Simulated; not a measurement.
# Ta2O5 (Pmmm): band gap by G0W0 on LDA, part 2 of 3

Wanted: the gap of Ta2O5 (Pmmm) with a many-body correction, and the time that it takes.

LDA, then G0W0 on it, plane waves, PAW. Known limits of the many-body steps: finite bands, screening cutoff and k mesh; no spin-orbit coupling in G0W0.

So far. Step 2 (Bands along the symmetry lines): Over mesh and path the gap is 0.223 eV, from k = (0.500, 0.500, 0.350) to k = (0.500, 0.000, 0.000). The least direct gap found is 0.302 eV, at k = (0.500, 0.500, 0.000).

**3. The quasiparticle correction**

G0W0 replaces the xc potential by a self-energy built once from the orbitals of the start. Levels are corrected in the window of bands that the input names, at points of the mesh.

This step: G0W0 on LDA, plane waves, PAW.

input.yaml

```yaml
crystal:
  lattice:
    - [3.677, 0.0, 0.0]
    - [0.0, 3.897, 0.0]
    - [0.0, 0.0, 6.217]
  atoms:
    - { symbol: Ta, position: [0.5, 0.0, 0.5] }
    - { symbol: Ta, position: [0.0, 0.0, 0.0] }
    - { symbol: O, position: [0.0, 0.0, 0.3219194705] }
    - { symbol: O, position: [0.0, 0.0, 0.6780805295] }
    - { symbol: O, position: [0.5, 0.5, 0.5] }
    - { symbol: O, position: [0.5, 0.0, 0.0] }
    - { symbol: O, position: [0.0, 0.5, 0.0] }
kpoints:
  mp_grid: { grid: [4, 4, 4] }
hamiltonian:
  xc: lda
scf:
  occupations: { method: fixed }
gw:
  n_empty_bands: 705
  ecut_chi: 230.0
  qp_bands: [v2, c2]
  qp_kpoints: band_edges
  screening: { model: contour_deformation }
```

Started as:

```sh
$ dft run input.yaml --threads 3 --pin off --max-ram 92160MiB --backend cuda --events-out ev --progress --plain --runs-dir out --devices 1 --max-vram 13GiB  # rebuilt from the run's record
```

Numbers of over 12 decimals in the logs are rounded to 6 here.

What it wrote:

```text
GPUs: using 1 of 1 available (devices: 1).
[...]
GPU FFT provider: cuFFT
GPU libraries: cuBLAS 13.8.2, cuFFT 12.4.0, cuSOLVER 12.3.4
Crystal: 7 atoms, lattice volume = 89.085 Å³
Basis set: ecut = 420 eV, 1749 PW (Γ)
Bands: 35, of which v1, the nominal top of the filled ones, is band 28 counted from 1 (27 counted from 0)
Symmetry: 8 space group operations
[...]
k-points: 27 of 64
[...]
GPU buffer pool allocated for 30375 grid points (all kernels)
[...]
SCF iter   1: F=—  HF=-22146.610057 eV  |F-HF|=—  |Δ(HF+E_count)|=         —  Δρ=1.72e-2  dr2=2.23e-1  ethr=1.77e-3  ⟨swp⟩=4.6  Hψ=3577  notcnv=0  defer=122
[...]
SCF iter   9: F=-22146.555038 eV  HF=-22146.555038 eV  |F-HF|=4.39e-9  |Δ(HF+E_count)|=   4.96e-8  Δρ=4.01e-6  dr2=1.42e-8  ethr=1.79e-10  ⟨swp⟩=8.3  Hψ=2511  notcnv=0
SCF 1 converged in 9 iterations: F = -22146.555038 eV  dr2 = 1.42e-8
[...]
NSCF: frozen V_eff on 27 k-points, pencils in batches of 32, up to order 140
the band table was solved once the SCF had ended and its energy, with any forces and stress, was formed, with the checks that follow a solve (3784 applications of the Hamiltonian). They found nothing against the state; the energy, forces and stress were not computed again (output.eigenvalues in the input reference)
[...]
NSCF: frozen V_eff on 27 k-points
G₀W₀ screening: q 1/27
[... further progress lines ...]
SCF converged after 9 iterations
Free energy (F): -22146.555038 eV
[...]
Internal energy: -22146.555038 eV  (E = F + TS)
E sigma→0 (E₀):  -22146.555038 eV
Fermi energy:    8.816077 eV
[...]
--- Band table (eV; the first three rows and the last of 27) ---
  k-point 0: bands = [... 24 lower, 7.2841, 7.9613, 7.9695, 8.1618, 9.1162, 9.5619, 9.9793, 10.8861, ... 3 higher]
  k-point 1: bands = [... 24 lower, 6.8048, 7.6283, 7.9559, 8.1597, 9.5713, 9.5737, 10.1242, 11.0397, ... 3 higher]
  k-point 2: bands = [... 24 lower, 6.7527, 7.5162, 7.9435, 8.1572, 9.5808, 10.0312, 10.2947, 11.0244, ... 3 higher]
  k-point 26: bands = [... 24 lower, 5.6212, 6.3284, 7.9205, 8.8161, 9.6628, 12.0827, 12.1968, 13.0205, ... 3 higher]
--- G₀W₀: contour deformation, 9 samples at zero and on the imaginary axis and 1 off it, 64 q-points, 705 empty bands' worth ---
  eigenvalues of the whole cell's RPA ε∞ on this k-mesh (on a slab, of 1 + 4πα/V) = 5.8457, 7.1510, 10.9567; static W/v taken at q = 0 is 0.112882
  bands read: the sum over 733 bands ends inside a degenerate multiplet in 1 slot, whose members it reads at an even weight; the widest, k=19: bands 733 to 734 (counted from 1) at 1/2 each
  gw.qp_kpoints: band_edges: 14 of 27 stored k-points solved, in 1 pass; an edge of the gap read off the rows below is read off those points alone
    valence top: of the k-points left out ik 17 came nearest to being solved in a further pass, in band 28 (counted from 1, as in the quasiparticle table): it holds the edge there only if its correction is more favourable than any solved in that band by at least 0.530 eV; those differ by 0.171 eV
    conduction bottom: of the k-points left out ik 1 came nearest to being solved in a further pass, in band 30 (counted from 1, as in the quasiparticle table): it holds the edge there only if its correction is more favourable than any solved in that band by at least 0.556 eV; those differ by 0.214 eV
    ik  band        ε_KS         Σx   Σc(E_QP)       V_xc       Z   E_QP_lin       E_QP  E_QP is
     0    27      7.9695   -27.8283     4.4316   -22.7919  0.7062     7.3704     7.3646  root
     0    28      8.1618   -26.2195     4.6005   -21.1114  0.6760     7.6567     7.6543  root
     0    29      9.1162   -11.2234    -5.4483   -17.4253  0.7356     9.8635     9.8699  root
     0    30      9.5619   -13.4104    -5.0869   -19.2982  0.7467    10.3531    10.3628  root
     3    27      7.5091   -26.6685     4.2778   -21.9255  0.6985     7.0611     7.0439  root
     3    28      7.8433   -25.5756     4.2168   -20.9138  0.6861     7.4166     7.3983  root
     3    29      9.2595   -11.2503    -5.5469   -17.5561  0.7310    10.0125    10.0184  root
     3    30     10.9146   -13.3628    -5.3242   -19.6286  0.7572    11.8416    11.8561  root
     6    27      7.5755   -27.2572     4.2204   -22.5696  0.7082     7.1263     7.1083  root
     6    28      8.0349   -25.8574     4.4388   -20.9818  0.6842     7.6133     7.5982  root
     6    29      9.3579   -11.2649    -5.6733   -17.7090  0.7221    10.1174    10.1286  root
     6    30     10.9436   -13.3950    -5.3463   -19.6873  0.7559    11.8738    11.8897  root
     9    27      7.6727   -27.7263     4.3973   -22.7124  0.7035     7.0556     7.0561  root
     9    28      7.8814   -25.4479     4.1885   -20.7918  0.6870     7.4292     7.4137  root
     9    29      9.4499   -12.6483    -5.5002   -18.8949  0.7173    10.1925    10.1964  root
     9    30      9.5401   -13.6665    -4.9211   -19.3200  0.7319    10.2642    10.2725  root
    12    27      7.8805   -25.3705     4.2706   -20.6507  0.6801     7.4504     7.4313  root
    12    28      8.0655   -25.6487     4.6390   -20.4997  0.6602     7.5908     7.5553  root
    12    29      9.4874   -12.4406    -5.6236   -18.8216  0.7173    10.2417    10.2447  root
    12    30     10.9931   -14.6708    -5.1696   -20.5788  0.7048    11.7277    11.7315  root
    15    27      7.9984   -25.7378     4.4352   -20.8586  0.6828     7.5691     7.5544  root
    15    28      8.2312   -25.9195     4.5947   -20.8374  0.6683     7.7549     7.7439  root
    15    29      9.5415   -12.4114    -5.7310   -18.9084  0.7143    10.3047    10.3076  root
    15    30     12.3593   -15.3116    -5.9119   -21.9784  0.6772    13.1175    13.1141  root
    18    27      7.5786   -27.8818     4.4936   -22.7508  0.7014     6.9393     6.9412  root
    18    28      7.6620   -24.5915     4.2191   -19.8925  0.6848     7.1918     7.1821  root
    18    29      9.0164   -12.8361    -4.9462   -18.5162  0.7432     9.7393     9.7502  root
    18    30      9.0484   -12.2148    -5.6138   -18.6135  0.7274     9.8256     9.8333  root
    19    27      7.6431   -26.1605     4.3857   -21.2193  0.6887     7.0947     7.0876  root
    19    28      7.6431   -26.1605     4.3857   -21.2193  0.6887     7.0947     7.0876  root
    19    29      9.0552   -12.9643    -4.9432   -18.6412  0.7419     9.7781     9.7889  root
    19    30      9.3238   -12.5690    -5.7330   -19.0802  0.7184    10.1008    10.1020  root
    20    27      7.6523   -24.6138     4.3654   -19.7541  0.6750     7.1683     7.1580  root
    20    28      7.7456   -27.7937     4.4791   -22.7071  0.7012     7.1443     7.1381  root
    20    29      9.0941   -13.0930    -4.9418   -18.7678  0.7403     9.8170     9.8271  root
    20    30      9.5802   -12.7333    -5.9459   -19.4619  0.7075    10.3625    10.3629  root
    21    27      7.9240   -25.4322     4.3643   -20.6129  0.6787     7.4840     7.4691  root
    21    28      8.1832   -25.0379     4.3899   -20.1688  0.6697     7.7147     7.7040  root
    21    29      9.0827   -12.4119    -5.5322   -18.7147  0.7257     9.8465     9.8533  root
    21    30     10.7107   -14.5063    -5.0354   -20.2822  0.7081    11.4404    11.4512  root
[...]
24    27      7.9717   -25.6523     4.4284   -20.7762  0.6812     7.5370     7.5240  root
    24    28      8.8154   -26.4048     4.5608   -21.3625  0.6851     8.3435     8.3339  root
    24    29      9.0945   -11.9772    -5.8345   -18.6220  0.7276     9.9005     9.9049  root
    24    30     12.1558   -15.2731    -5.7280   -21.7643  0.6683    12.8993    12.9191  root
    25    27      7.9415   -25.8323     4.4519   -20.9456  0.6817     7.5194     7.5067  root
    25    28      8.8158   -26.4073     4.5631   -21.3625  0.6851     8.3437     8.3340  root
    25    29      9.3902   -12.4993    -5.8668   -19.1575  0.7151    10.1784    10.1815  root
    25    30     12.1591   -16.0309    -5.3366   -22.2131  0.7254    12.9996    13.0048  root
    26    27      7.9205   -25.9682     4.4685   -21.0710  0.6823     7.5069     7.4918  root
    26    28      8.8161   -26.4103     4.5651   -21.3636  0.6850     8.3441     8.3345  root
    26    29      9.6628   -12.7534    -6.0417   -19.5838  0.7048    10.4508    10.4516  root
    26    30     12.0827   -15.9594    -5.4130   -22.2285  0.7256    12.9307    12.9386  root
```

Elapsed: 1.8 min, on 1 × NVIDIA H100 80GB HBM3 (shared by 6 runs) with 3 threads of AMD EPYC 7R13 (Zen 3), shared host; peak memory 4 GiB.

Numbers from this step:

* bands summed: 733
* RPA ε∞ on this mesh (eigenvalues): 5.846, 7.151, 10.96
* plane waves in the screening matrix: 699
* q-points in the mesh: 64
* G0W0 gap over the corrected points: 1.416 eV
* k of the valence top: -0.5, -0.5, -0.5
* k of the conduction bottom: -0.5, 0, 0
* starting gap on the mesh: 0.2004 eV
* Z at the valence top: 0.6850
* Z at the conduction bottom: 0.7432
* least direct G0W0 gap over the corrected points: 1.571 eV

Over 14 of 27 irreducible mesh points the G0W0 gap is 1.416 eV, from k = (-0.500, -0.500, -0.500) to k = (-0.500, 0.000, 0.000). The LDA gap of this run on the mesh is 0.200 eV. The two states that bound the G0W0 gap lie that far apart at the start, so the correction of the gap is 1.416 − 0.200 = +1.216 eV. The start of this run differs from the step before in mesh (6×6×4 and 4×4×4) and occupations.

Labels follow the order of the start: v1 is the top filled band, c1 the lowest empty one; levels that stay degenerate share a row, the window can cut a multiplet, doubted levels are not marked in this list, bands outside the window were not corrected, and the list may be a part of the corrected levels. Levels before and after the correction, in eV, zero at the valence-band top of each column:

```
           conduction bottom  valence top
Kohn-Sham               0.20         0.00
     G0W0               1.42         0.00
```

```
                         level  occupation  energy (eV)
Kohn-Sham        (-0.5 0 0) v2           2       -1.238
Kohn-Sham        (-0.5 0 0) v1           2       -1.154
Kohn-Sham        (-0.5 0 0) c1           0        0.200
Kohn-Sham        (-0.5 0 0) c2           0        0.232
Kohn-Sham  (-0.5 -0.5 -0.5) v2           2       -0.896
Kohn-Sham  (-0.5 -0.5 -0.5) v1           2        0.000
Kohn-Sham  (-0.5 -0.5 -0.5) c1           0        0.847
Kohn-Sham  (-0.5 -0.5 -0.5) c2           0        3.267
     G0W0        (-0.5 0 0) v2           2       -1.393
     G0W0        (-0.5 0 0) v1           2       -1.152
     G0W0        (-0.5 0 0) c1           0        1.416
     G0W0        (-0.5 0 0) c2           0        1.499
     G0W0  (-0.5 -0.5 -0.5) v2           2       -0.843
     G0W0  (-0.5 -0.5 -0.5) v1           2        0.000
     G0W0  (-0.5 -0.5 -0.5) c1           0        2.117
     G0W0  (-0.5 -0.5 -0.5) c2           0        4.604
```

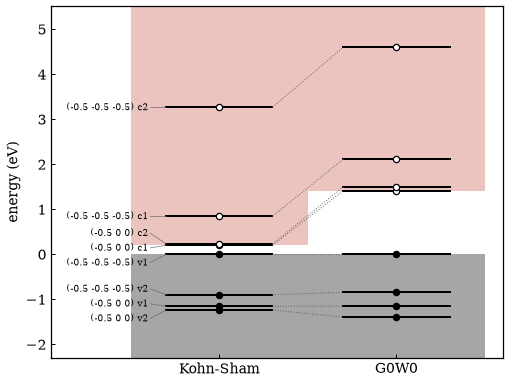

Levels before and after the correction. Shaded: valence and conduction bands. Filled marks are occupied levels, open marks empty ones.

The parts of the quasiparticle energy for the two states that bound the G0W0 gap, in eV on the run's own scale (QP = start + Σx + Σc − Vxc, with Σc at the quasiparticle energy):

```
             edge                         k  band  start       Σx      Σc      Vxc      Z     QP
      valence top  (-0.500, -0.500, -0.500)    28  8.816  −26.410   4.565  −21.364  0.685  8.335
conduction bottom    (-0.500, 0.000, 0.000)    29  9.016  −12.836  −4.946  −18.516  0.743  9.750
```

(Part 2 of 3 ends here.)

[Paths, hosts, dates, memory and timing lines, banners, echoed tables and standing remarks are left out of the program output.]

[Logs are printed without paths, hosts, clocks, repeated set-up lines and the standing remarks that a program may print on its own settings, such as how far it seeks lower states.]

[Runs of the session that timed out or met a known fault of the program may be left out.]

[Cells called generated may have been cut or substituted from an entry of the Crystallography Open Database or the Materials Project.]

[Hosts, paths, dates, database ids (printed as entryN), source tags and the programs' standing remarks are cut or masked in the printed files.]

[Where an RPA ε∞ is given, it is that of the G0W0 mesh and is not shown converged in it. Names of k-points follow the symmetry that the program found, which can be lower than the space group named. Band edges on a path are those of the sampled points; other points can move an edge, and change direct to indirect where valleys lie close.]

[Hybrid gaps are those of their k-mesh and are not shown converged in it.]
